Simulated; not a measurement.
## Single-point calculation, with input and output: Al5H

System: Al5H.
Method: RKS PBE0-D4/def2-TZVP.

The geometry comes from this level: PBE0-D4/def2-SVP.

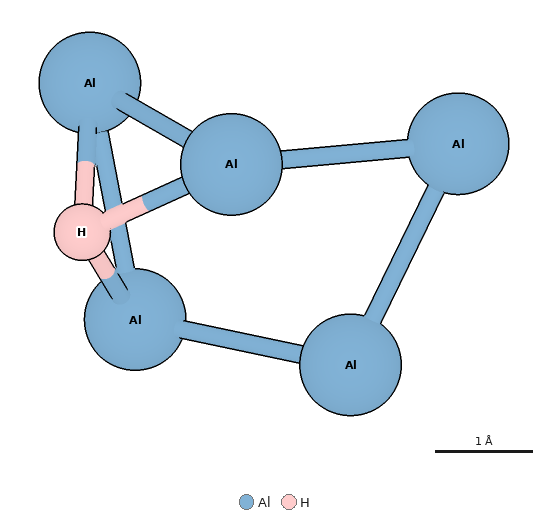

Figure 1. The structure as given in the input (ball-and-stick view, seen at a tilt). Sticks mark near contacts. Bond lengths as drawn: Al–Al 2.52 to 2.59 Å and Al–H 1.86 to 1.96 Å.

Input:
```yaml
crystal:
  periodic: [false, false, false]
  atoms:
    - {symbol: Al, position_ang: [-1.470034, 1.316647, -0.375141]}
    - {symbol: Al, position_ang: [-0.146684, 1.856089, 1.760552]}
    - {symbol: Al, position_ang: [1.124388, 0.673160, -0.066529]}
    - {symbol: Al, position_ang: [0.954684, -1.798368, 0.536513]}
    - {symbol: Al, position_ang: [-1.173370, -1.233701, -0.749955]}
    - {symbol: H, position_ang: [0.711025, -0.813827, -1.105439]}
basis:
  gaussian: {orbitals: def2-TZVP, initial_orbitals: start.molden}
hamiltonian: {xc: pbe0, dispersion: d4}
scf: {omitted_lower_state_checks: [starts]}
output: {orbitals: {seedname: orbitals}}
```

Run on 2 threads of Intel Xeon @ 2.90GHz, 108 GiB of memory available, shared host.

Run as:
```bash
dft run in.yaml --threads 2 --pin off --events-out ev --progress --plain --max-ram 4352MiB
```

What the program printed:
```
Functional definition: PBE0
  name "PBE0"
  cite "Adamo & Barone, J. Chem. Phys. 110, 6158 (1999) doi:10.1063/1.478522"
  cite "Perdew, Burke & Ernzerhof, Phys. Rev. Lett. 77, 3865 (1996) doi:10.1103/PhysRevLett.77.3865"
  parent pbe
  parameter a = 0.25
  parameter kappa = 0.804
  parameter beta = 0.06672455060314922
  exchange = (1 - a)*pbe_x(kappa = kappa, mu = beta*pi^2/3) + a*exact_x
  correlation = pbe_c(beta = beta)
these checks for a lower state are left out or cut short: starts
1439 factors; their error is unknown
mean field evaluation 1: about -32982.5736 eV, gradient 1.2e2 eV
mean field evaluation 2: about -32984.5209 eV, gradient 2.5e0 eV
mean field evaluation 4: about -32984.6146 eV, gradient 7.2e-2 eV
mean field -32984.61467875 eV, -1212.1622316693 hartree, gradient 5.5e-5 eV, S^2 0.000000; 0 other end points of the search recorded, 0 dependent functions left out
reference -32984.61470541 eV, -1212.1622326490 hartree; 33, 33 occupied and 158, 158 virtual orbitals, 1439 factors
Total energy: -32984.84189361 eV, -1212.1705816613 hartree
Checks for a lower state left out: starts
```

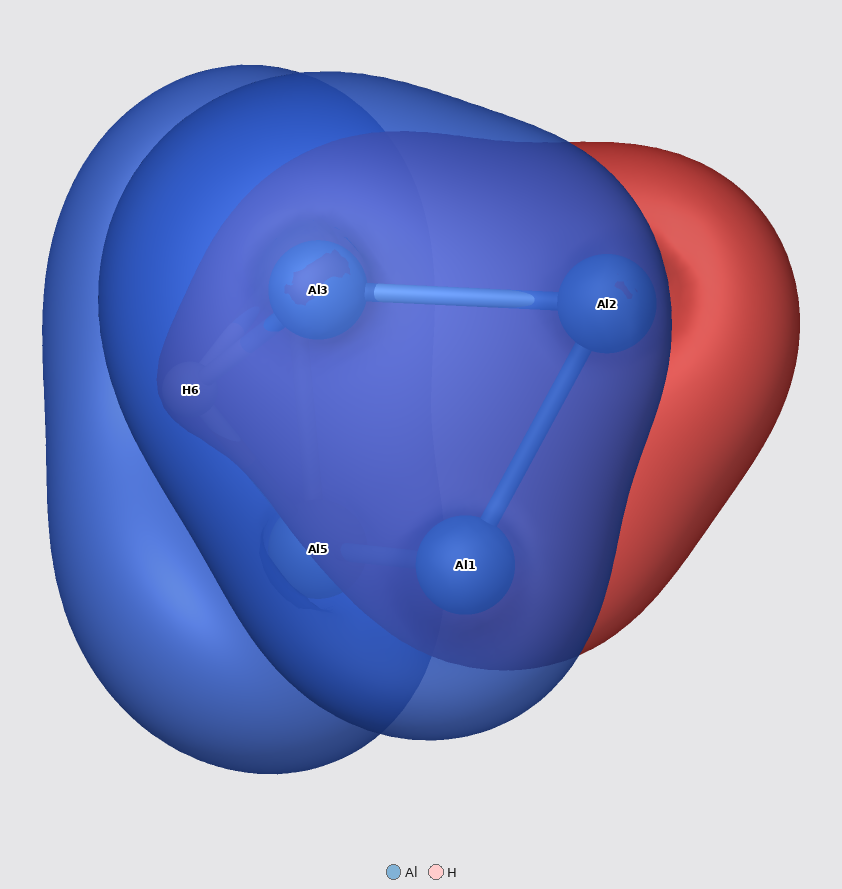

Figure 2. One frontier orbital at ±0.04 Å⁻³ᐟ² (red and blue are the two phases), seen at an oblique angle. The HOMO−1, at −5.38 eV. Its weight (Hirshfeld) is mainly on Al3 (25 %), Al5 (20 %), Al4 (20 %), Al1 (20 %) and Al2 (15 %).

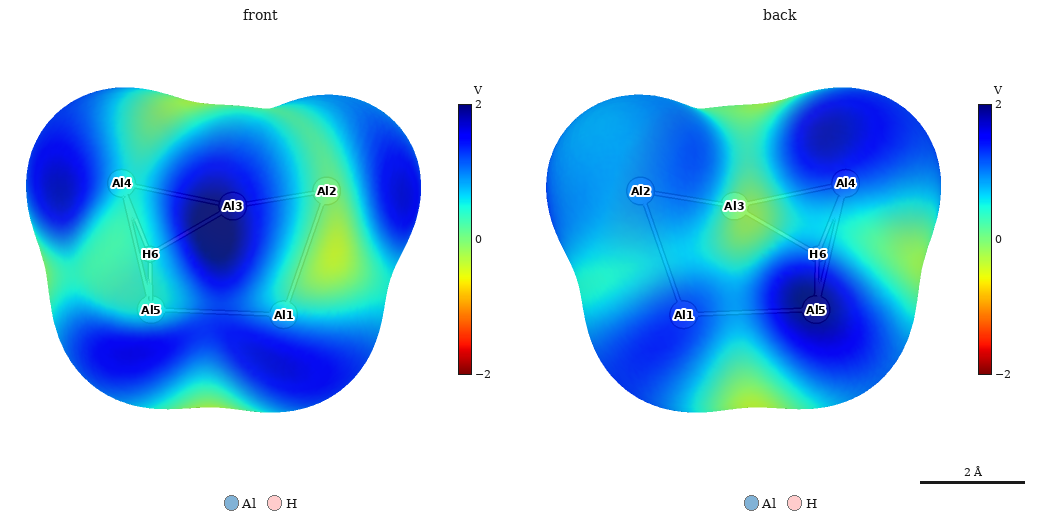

Figure 3. The electrostatic potential painted on the density surface at 0.004 e/bohr³, seen at a tilt and from behind; red is negative and blue positive.

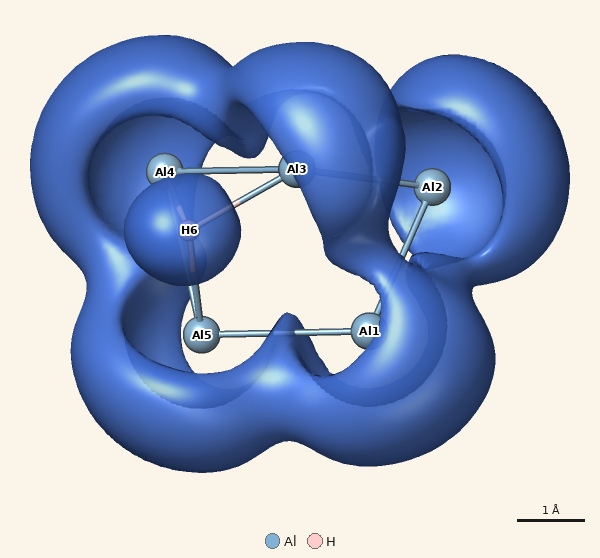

Figure 4. Isosurface of the ELF at 0.75 (blue), seen at a tilt. Core shells and regions of very low density are left out. Values along some short contacts: Al–Al (2.52 Å): the ELF peaks at about 0.70 between the atoms. Al–H (1.86 Å): the ELF climbs to about 1 towards the hydrogen, as it does in any bond to H.

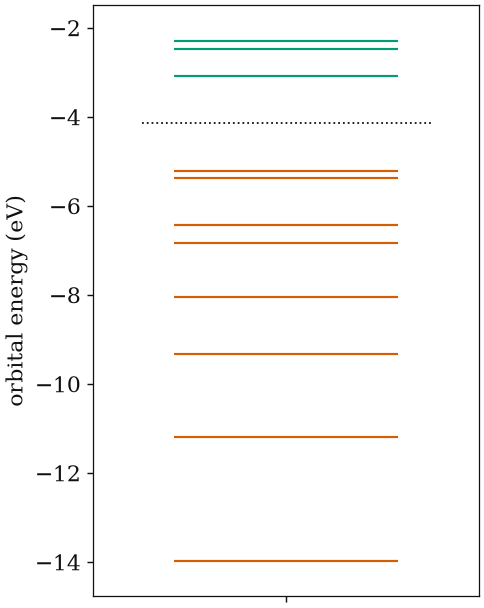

Figure 5. Orbital energies near the frontier; the dotted line parts filled from empty levels, and levels within 0.02 eV of each other stand side by side. Highest filled −5.21 eV, lowest empty −3.08 eV, 2.13 eV apart.

Results in brief:

```tsv
quantity	value
outcome	converged
total energy	−32984.8419 eV
mean-field energy	−32984.6147 eV
dispersion energy	−0.2272 eV
SCF solution under orbital rotations	stable
HOMO	−5.21 eV
LUMO	−3.08 eV
wall time	3.6 s (CPU time 6.9 s)
peak memory	0.57 GiB
```
